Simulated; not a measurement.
# Li9S3N (Pm-3m): the host for defect calculations, part 4 of 4

Aim: the runs on the perfect crystal Li9S3N (Pm-3m) that a defect calculation needs first.

Plane-wave PAW DFT, PBEsol; single point of the host's primitive cell on a dense mesh (the session's first sound run).

So far: Starting point; Primitive cell on a dense mesh; Self-consistent run; Defect free supercell relaxed from its symmetric sites.

## (5) Defect free supercell relaxed from displaced atoms

This step: plane-wave PAW DFT, PBEsol; relaxation of the defect-free supercell from random displacements, a test of the host's stability.

pristine.rattled/input.yaml, as its differences from pristine.symmetric/input.yaml of step 4:

```diff
@@ -228,6 +228,6 @@
   f_tol: 0.01
-  max_steps: 60
-  escape_saddle: false
+  max_steps: 120
+  random_displacement: { amplitude: 0.08, seed: 57 }
 checkpoint:
-  write: "../pristine.symmetric.run"
+  write: "../pristine.rattled.run"
   compress: false
```

On the command line:

```sh
dft run input.yaml --threads 4 --pin off --max-ram 7536MiB --backend cpu --events-out ev --progress --plain --runs-dir out
```

Numbers of over 12 decimals in the logs are rounded to 6 here.

The program printed:

```text
[...]
Crystal: 208 atoms, lattice volume = 2596.805 Å³
Basis set: ecut = 420 eV, 50701 PW (Γ), exchange–correlation on 216×216×216 points (8 copies of the dense FFT grid, shifted against one another)
Bands: 608, of which v1, the nominal top of the filled ones, is band 400 counted from 1 (399 counted from 0)
Symmetry: 1 space group operations
k-points: 1
[...]
SCF iter   1: F=—  HF=-77980.464802 eV  |F-HF|=—  |Δ(HF+E_count)|=         —  Δρ=5.35e-3  dr2=9.68e-1  ethr=1.77e-3  ⟨swp⟩=6.0  Hψ=2620  notcnv=0  defer=163
[...]
SCF iter   6: F=-77980.060152 eV  HF=-77980.060152 eV  |F-HF|=5.28e-7  |Δ(HF+E_count)|=   7.80e-7  Δρ=4.77e-6  dr2=8.98e-7  ethr=3.12e-10  ⟨swp⟩=3.0  Hψ=1412  notcnv=0
SCF 1 converged in 6 iterations: F = -77980.060152 eV  dr2 = 8.98e-7
[...]
relax step   1: F+E_penalty+E_count = -77980.06015178 eV  Δ(F+E_penalty+E_count) = +0.000e0 eV  max|allowed force component| = 7.916e-1 eV/Å  Δτ_max = 0.0000 Å  (6 SCF iters, dr2 threshold 2.50e-6 eV, accepted)
[... the SCF cycles and remarks between the steps are left out from here to the last step ...]
relax step   2: F+E_penalty+E_count = -77982.46717681 eV  Δ(F+E_penalty+E_count) = -2.407e0 eV  max|allowed force component| = 4.561e-1 eV/Å  Δτ_max = 0.1092 Å  (6 SCF iters, dr2 threshold 3.92e-5 eV, accepted)
relax step   3: F+E_penalty+E_count = -77983.13701134 eV  Δ(F+E_penalty+E_count) = -6.698e-1 eV  max|allowed force component| = 1.049e-2 eV/Å  Δτ_max = 0.0913 Å  (6 SCF iters, dr2 threshold 1.30e-5 eV, accepted)
relax step   4: F+E_penalty+E_count = -77983.13701155 eV  Δ(F+E_penalty+E_count) = -2.120e-7 eV  max|allowed force component| = 1.049e-2 eV/Å  Δτ_max = 0.0000 Å  (6 SCF iters, accepted)
SCF iter   1: F=—  HF=-77983.138957 eV  |F-HF|=—  |Δ(HF+E_count)|=         —  Δρ=3.19e-4  dr2=2.08e-3  ethr=9.30e-6  ⟨swp⟩=5.0  Hψ=910  notcnv=0  defer=204
[...]
SCF iter   6: F=-77983.139195 eV  HF=-77983.139195 eV  |F-HF|=2.18e-10  |Δ(HF+E_count)|=   3.29e-9  Δρ=2.00e-7  dr2=1.12e-9  ethr=4.55e-12  ⟨swp⟩=1.0  Hψ=1224  notcnv=0
SCF 5 converged in 6 iterations: F = -77983.139195 eV  dr2 = 1.12e-9
relax step   5: F+E_penalty+E_count = -77983.13919526 eV  Δ(F+E_penalty+E_count) = -2.184e-3 eV  max|allowed force component| = 1.189e-3 eV/Å  Δτ_max = 0.0106 Å  (6 SCF iters, accepted)
SCF converged after 6 iterations
Free energy (F): -77983.139195 eV
[...]
Internal energy: -77983.139195 eV  (E = F + TS)
E sigma→0 (E₀):  -77983.139195 eV
Fermi energy:    4.877302 eV
[...]
--- Forces (eV/Å), atoms counted from 1 ---
  atom   1  Li    -0.00037646    -0.00015566    -0.00018495
  atom   2  Li    -0.00020120    -0.00011712    -0.00004304
  atom   3  Li     0.00002464    -0.00013525    -0.00052708
  atom   4  Li     0.00015781    -0.00048260    -0.00003372
  atom   5  Li     0.00003845    -0.00005623     0.00003882
  atom   6  Li     0.00019903     0.00024542    -0.00019094
  atom   7  Li    -0.00023816    -0.00045821    -0.00028069
  atom   8  Li     0.00002680    -0.00014775    -0.00026618
  atom   9  Li    -0.00063587    -0.00002254     0.00010675
  atom  10  Li    -0.00018687     0.00062056    -0.00000085
  atom  11  Li     0.00007487    -0.00002235     0.00027515
  atom  12  Li    -0.00015778     0.00042360     0.00025587
  atom  13  Li    -0.00087676     0.00029249    -0.00017947
  atom  14  Li    -0.00046861     0.00032654     0.00020889
  atom  15  Li     0.00012129     0.00067940    -0.00000232
  atom  16  Li    -0.00005353     0.00007734    -0.00006105
  atom  17  Li    -0.00041979     0.00060162     0.00019797
  atom  18  Li    -0.00053135    -0.00044605    -0.00056074
  atom  19  S     -0.00000603    -0.00003497     0.00017957
  atom  20  S     -0.00004352     0.00011276    -0.00011495
  atom  21  S      0.00018171    -0.00007255    -0.00002142
  atom  22  S      0.00033203     0.00011052    -0.00026957
  atom  23  S      0.00035399     0.00021238    -0.00016514
  atom  24  S     -0.00000550    -0.00038430    -0.00014575
  atom  25  N      0.00063315    -0.00032742    -0.00014450
  atom  26  N     -0.00026236    -0.00009160    -0.00007326
  atom  27  Li     0.00041197     0.00031760     0.00062637
  atom  28  Li    -0.00068128     0.00029968    -0.00002919
  atom  29  Li    -0.00015183     0.00063441     0.00038276
  atom  30  Li     0.00021501    -0.00037904    -0.00007118
  atom  31  Li     0.00012759     0.00035298    -0.00005645
  atom  32  Li     0.00022995    -0.00021995    -0.00045952
  atom  33  Li    -0.00076562    -0.00028606     0.00032109
  atom  34  Li    -0.00041679    -0.00006516     0.00010681
  atom  35  Li     0.00028138     0.00017361     0.00004669
  atom  36  Li     0.00015632    -0.00015345    -0.00001068
  atom  37  Li    -0.00003610    -0.00029483    -0.00039314
  atom  38  Li    -0.00053139    -0.00029068     0.00001346
  atom  39  Li    -0.00000610    -0.00022022     0.00102452
  atom  40  Li     0.00042641    -0.00059109    -0.00029829
[...]
atom 197  Li     0.00042432    -0.00031741     0.00035007
  atom 198  Li    -0.00038684     0.00002739    -0.00006760
  atom 199  Li    -0.00039529    -0.00027493    -0.00002535
  atom 200  Li     0.00021202     0.00006123     0.00019281
  atom 201  S      0.00005910    -0.00011851    -0.00020999
  atom 202  S     -0.00000888     0.00002046     0.00024311
  atom 203  S      0.00007532     0.00043739    -0.00014030
  atom 204  S     -0.00048082     0.00005187     0.00005274
  atom 205  S      0.00011105    -0.00000646     0.00013703
  atom 206  S     -0.00003658    -0.00011800     0.00018670
  atom 207  N     -0.00037984     0.00016089     0.00025372
  atom 208  N      0.00002106     0.00004895     0.00039118
  max |Σ_I F_I| component: 8.49e-6 eV/Å
--- Relaxed structure (5 steps of the walk, 5 accepted, 0 SCFs on fresh bases) ---
  F+E_penalty+E_count = -77983.13919526 eV   max|allowed force component| = 1.189e-3 eV/Å
  atoms:
    - { symbol: Li, position: [0.054283, 0.337524, 0.053918] }
    - { symbol: Li, position: [0.304268, 0.087508, 0.303975] }
    - { symbol: Li, position: [0.054323, 0.054517, 0.053882] }
    - { symbol: Li, position: [0.304316, 0.304446, 0.303943] }
    - { symbol: Li, position: [0.195808, 0.195964, 0.195439] }
    - { symbol: Li, position: [0.445781, 0.446010, 0.445389] }
    - { symbol: Li, position: [0.195799, 0.413006, 0.195464] }
    - { symbol: Li, position: [0.445799, 0.162997, 0.445394] }
    - { symbol: Li, position: [0.162744, 0.446007, 0.445477] }
    - { symbol: Li, position: [0.412758, 0.196014, 0.195384] }
    - { symbol: Li, position: [0.054300, 0.054459, 0.336927] }
    - { symbol: Li, position: [0.304221, 0.304551, 0.086923] }
    - { symbol: Li, position: [0.124955, 0.125334, 0.124700] }
    - { symbol: Li, position: [0.374939, 0.375267, 0.374710] }
    - { symbol: Li, position: [0.087254, 0.304538, 0.303860] }
    - { symbol: Li, position: [0.337262, 0.054516, 0.053934] }
    - { symbol: Li, position: [0.195691, 0.196061, 0.412430] }
    - { symbol: Li, position: [0.445835, 0.446011, 0.162433] }
    - { symbol: S, position: [2.6287283396928674e-5, 0.000259, 0.249669] }
    - { symbol: S, position: [0.250025, 0.250253, -0.000318] }
    - { symbol: S, position: [4.387428534927129e-5, 0.250227, 0.249643] }
    - { symbol: S, position: [0.250034, 0.000266, -0.000337] }
    - { symbol: S, position: [1.8851893198057468e-5, 0.250255, -0.000339] }
    - { symbol: S, position: [0.250051, 0.000222, 0.249701] }
    - { symbol: N, position: [5.658059083516969e-5, 0.000230, -0.000329] }
    - { symbol: N, position: [0.250013, 0.250262, 0.249679] }
    - { symbol: Li, position: [0.054266, 0.337470, 0.553890] }
    - { symbol: Li, position: [0.304233, 0.087539, 0.803945] }
    - { symbol: Li, position: [0.054208, 0.054554, 0.553903] }
    - { symbol: Li, position: [0.304318, 0.304479, 0.803920] }
    - { symbol: Li, position: [0.195793, 0.195999, 0.695385] }
    - { symbol: Li, position: [0.445817, 0.446041, 0.945368] }
    - { symbol: Li, position: [0.195746, 0.413004, 0.695484] }
    - { symbol: Li, position: [0.445778, 0.162996, 0.945456] }
    - { symbol: Li, position: [0.162806, 0.446006, 0.945395] }
    - { symbol: Li, position: [0.412782, 0.195982, 0.695419] }
    - { symbol: Li, position: [0.054336, 0.054498, 0.836928] }
    - { symbol: Li, position: [0.304251, 0.304537, 0.586947] }
    - { symbol: Li, position: [0.125010, 0.125153, 0.624724] }
    - { symbol: Li, position: [0.375092, 0.375214, 0.874675] }
    - { symbol: Li, position: [0.087275, 0.304476, 0.803908] }
    - { symbol: Li, position: [0.337272, 0.054528, 0.553907] }
    - { symbol: Li, position: [0.195750, 0.196048, 0.912436] }
    - { symbol: Li, position: [0.445824, 0.445981, 0.662419] }
    - { symbol: S, position: [6.773025795203254e-5, 0.000261, 0.749643] }
    - { symbol: S, position: [0.250025, 0.250259, 0.499667] }
    - { symbol: S, position: [3.375323537857522e-5, 0.250225, 0.749669] }
    - { symbol: S, position: [0.249984, 0.000279, 0.499693] }
    - { symbol: S, position: [-3.088483955740462e-5, 0.250291, 0.499640] }
    - { symbol: S, position: [0.250061, 0.000232, 0.749679] }
    - { symbol: N, position: [4.47603644213951e-6, 0.000257, 0.499672] }
    - { symbol: N, position: [0.250021, 0.250258, 0.749677] }
    - { symbol: Li, position: [0.054262, 0.837479, 0.053932] }
    - { symbol: Li, position: [0.304319, 0.587507, 0.303942] }
    - { symbol: Li, position: [0.054298, 0.554471, 0.053929] }
    - { symbol: Li, position: [0.304295, 0.804449, 0.303905] }
[...]
- { symbol: S, position: [3.4572402794086354e-5, 0.500259, 0.249661] }
    - { symbol: S, position: [0.250024, 0.750218, -0.000320] }
    - { symbol: S, position: [5.430192927741162e-5, 0.750241, 0.249649] }
    - { symbol: S, position: [0.250042, 0.500265, -0.000325] }
    - { symbol: S, position: [4.914372436198855e-5, 0.750251, -0.000354] }
    - { symbol: S, position: [0.250078, 0.500212, 0.249705] }
    - { symbol: N, position: [4.347972244889142e-5, 0.500246, -0.000337] }
    - { symbol: N, position: [0.250036, 0.750255, 0.249645] }
[...]
- { symbol: S, position: [2.7547511677883385e-5, 0.500237, 0.749670] }
    - { symbol: S, position: [0.250018, 0.750240, 0.499660] }
    - { symbol: S, position: [6.733532857189362e-5, 0.750226, 0.749641] }
    - { symbol: S, position: [0.250001, 0.500273, 0.499692] }
    - { symbol: S, position: [-4.536814952327273e-6, 0.750288, 0.499625] }
    - { symbol: S, position: [0.250061, 0.500233, 0.749681] }
    - { symbol: N, position: [2.4114055311885707e-5, 0.500252, 0.499663] }
    - { symbol: N, position: [0.250061, 0.750245, 0.749648] }
[...]
- { symbol: S, position: [0.500005, 0.000244, 0.249685] }
    - { symbol: S, position: [0.750010, 0.250217, -0.000297] }
    - { symbol: S, position: [0.500051, 0.250219, 0.249654] }
    - { symbol: S, position: [0.750045, 0.000242, -0.000319] }
    - { symbol: S, position: [0.500005, 0.250281, -0.000337] }
    - { symbol: S, position: [0.750046, 0.000236, 0.249689] }
    - { symbol: N, position: [0.500035, 0.000250, -0.000315] }
    - { symbol: N, position: [0.750013, 0.250246, 0.249683] }
[...]
- { symbol: S, position: [0.500012, 0.000231, 0.749696] }
    - { symbol: S, position: [0.750005, 0.250245, 0.499695] }
    - { symbol: S, position: [0.500034, 0.250232, 0.749689] }
    - { symbol: S, position: [0.749979, 0.000276, 0.499729] }
    - { symbol: S, position: [0.499989, 0.250263, 0.499667] }
    - { symbol: S, position: [0.750038, 0.000221, 0.749705] }
    - { symbol: N, position: [0.500027, 0.000236, 0.499666] }
    - { symbol: N, position: [0.750028, 0.250229, 0.749694] }
[...]
- { symbol: S, position: [0.500051, 0.500266, 0.249647] }
    - { symbol: S, position: [0.750068, 0.750260, -0.000350] }
    - { symbol: S, position: [0.500045, 0.750235, 0.249640] }
    - { symbol: S, position: [0.750022, 0.500258, -0.000320] }
    - { symbol: S, position: [0.500020, 0.750282, -0.000370] }
    - { symbol: S, position: [0.750031, 0.500248, 0.249664] }
    - { symbol: N, position: [0.500048, 0.500264, -0.000345] }
    - { symbol: N, position: [0.750037, 0.750257, 0.249659] }
[...]
- { symbol: Li, position: [0.695754, 0.912966, 0.695497] }
    - { symbol: Li, position: [0.945816, 0.662991, 0.945413] }
    - { symbol: Li, position: [0.662784, 0.946027, 0.945435] }
    - { symbol: Li, position: [0.912798, 0.695976, 0.695383] }
    - { symbol: Li, position: [0.554338, 0.554526, 0.836890] }
    - { symbol: Li, position: [0.804252, 0.804539, 0.586921] }
    - { symbol: Li, position: [0.625008, 0.625238, 0.624603] }
    - { symbol: Li, position: [0.875009, 0.875219, 0.874724] }
    - { symbol: Li, position: [0.587300, 0.804433, 0.803903] }
    - { symbol: Li, position: [0.837268, 0.554508, 0.553952] }
    - { symbol: Li, position: [0.695771, 0.696027, 0.912436] }
    - { symbol: Li, position: [0.945809, 0.945954, 0.662431] }
    - { symbol: S, position: [0.500070, 0.500259, 0.749638] }
    - { symbol: S, position: [0.750043, 0.750249, 0.499651] }
    - { symbol: S, position: [0.500063, 0.750239, 0.749624] }
    - { symbol: S, position: [0.750013, 0.500260, 0.499674] }
    - { symbol: S, position: [0.500030, 0.750243, 0.499639] }
    - { symbol: S, position: [0.750070, 0.500202, 0.749694] }
    - { symbol: N, position: [0.500025, 0.500239, 0.499663] }
    - { symbol: N, position: [0.750040, 0.750229, 0.749674] }
```

Elapsed: 74 s, on 4 threads of Intel Xeon 6975P-C (Granite Rapids), shared host; peak memory 4.1 GiB.

The steps of the relaxation:

```
step  energy less that of the first step (eV)  largest force component (eV/Å)
   1                                   0.0000                          0.7916
   2                                  -2.4070                          0.4561
   3                                  -3.0769                          0.0105
   4                                  -3.0769                          0.0105
   5                                  -3.0790                          0.0012
```

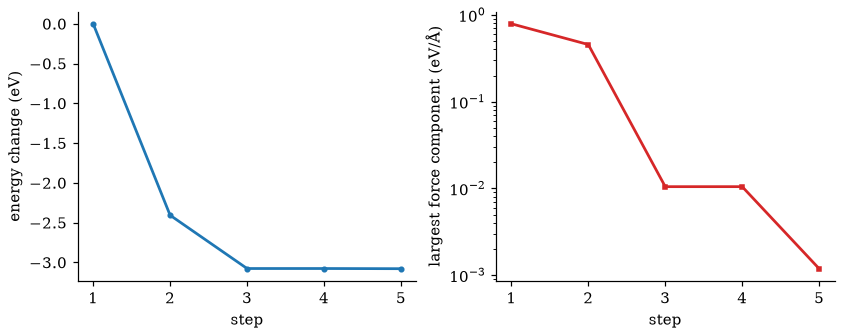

Energy and largest force along the relaxation.

The relaxation ends 15 meV an atom lower than the displaced start, with a largest force component of 0.0012 eV/Å.

## (6) What came out

```
supercell relaxed in its symmetry less the displaced and relaxed one : 0.000 eV
energy an atom at the zone centre alone less that on the dense mesh  : 0.004 eV
```

In words: Step 5: The energy fell by 3.079 eV from the randomly displaced start; the atoms end within 0.005 Å of the sites as typed, once the mean shift is taken out. The displaced cell ends within 0.01 eV of the symmetric one relaxed in its symmetry, so no lower structure shows in this supercell. All at zero temperature.

[Logs are printed without paths, hosts, clocks, repeated set-up lines and the standing remarks that a program may print on its own settings, such as how far it seeks lower states.]

[Hosts, paths, dates, database ids (printed as entryN), source tags and the programs' standing remarks are cut or masked in the printed files.]

[Runs of the host that timed out are not shown.]

[For some hosts the program warned that the k-mesh of the response run may be too coarse for force constants and the static dielectric constant; such warnings are not always shown.]
